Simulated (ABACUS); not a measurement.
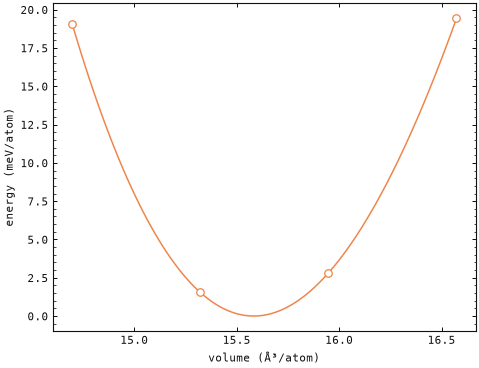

The figure shows the energy against volume for TiAl₃, space group I4/mmm (No. 139).

Starting cell:
```yaml
crystal:
  lattice:
    - [-1.91111, 1.91111, 4.28067]
    - [1.91111, -1.91111, 4.28067]
    - [1.91111, 1.91111, -4.28067]
  atoms:
    - { symbol: Ti, position: [0.00000, 0.00000, 0.00000] }
    - { symbol: Al, position: [0.25000, 0.75000, 0.50000] }
    - { symbol: Al, position: [0.75000, 0.25000, 0.50000] }
    - { symbol: Al, position: [0.50000, 0.50000, 0.00000] }
```

Computed with ABACUS 3.10.1: DFT in plane waves or numerical atomic orbitals with pseudopotentials, no spin polarisation; energies at scaled volumes of the given cell, shape and fractions fixed, counted from the fit's minimum, third-order Birch-Murnaghan fit. Level: WC.

```csv
setting,value
k mesh,8×8×8
occupations,Fermi–Dirac
smearing width,0.05 eV
potentials,unnamed-code NC PBE
wave cutoff,1156 eV
density cutoff,4626 eV
program settings,basis pw
```

From this curve and the settings, what does the calculation give for the pressure at the same points?

The pressure falls from 7.24 GPa at volume 14.70 Å³/atom to −5.97 GPa at 16.57 Å³/atom, and changes sign near 15.60 Å³/atom.

```json
{"volume (Å³/atom)": "14.70", "pressure (GPa)": "7.24"}
{"volume (Å³/atom)": "15.32", "pressure (GPa)": "1.92"}
{"volume (Å³/atom)": "15.95", "pressure (GPa)": "-2.43"}
{"volume (Å³/atom)": "16.57", "pressure (GPa)": "-5.97"}
```

Caveats: shape and atomic fractions are frozen while scaling, which makes layered, chain and framework solids too stiff.

Timing: 4 of the runs behind this (WC equation of state; inputs of 4 atoms) took 69 to 71 s of wall time each, on 4 MPI ranks of Intel Xeon Platinum 8259CL (Skylake/Cascade Lake). The hosts were shared with other jobs, which can slow a run.
